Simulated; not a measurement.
# F vacancy in ScOF: how the atoms around it move

An F vacancy in ScOF, a crystal with space group P2₁/c: neutral, in a supercell of 47 atoms whose total spin moment was set to 1 μB. The atoms were relaxed with LDA.

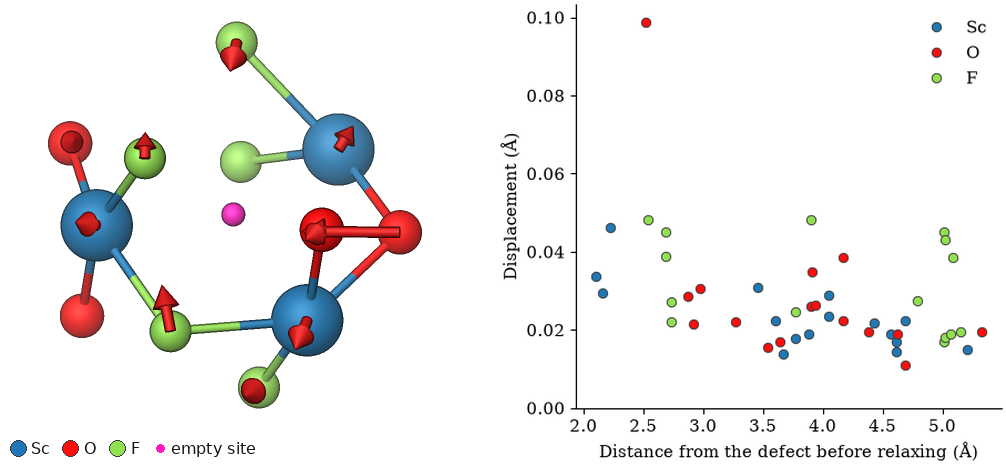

Left: the surroundings of the defect before relaxing, with arrows 15 times as long as the displacements. Right: how far each atom moves.

The nearest neighbours of the empty site are three Sc. Their distance from it grows from 2.16 to 2.19 Å on average. The largest displacement is 0.10 Å; beyond 4.2 Å, half the shortest distance between a defect and its periodic image, no atom moves by more than 0.05 Å.

Run time: 27 s on 4 threads of Intel Xeon Platinum 8488C (Sapphire Rapids), shared host (relaxation of atoms, LDA, spin-polarised, Sc16O16F15, 47 atoms, k-mesh 1×1×1, cutoff 420 eV).
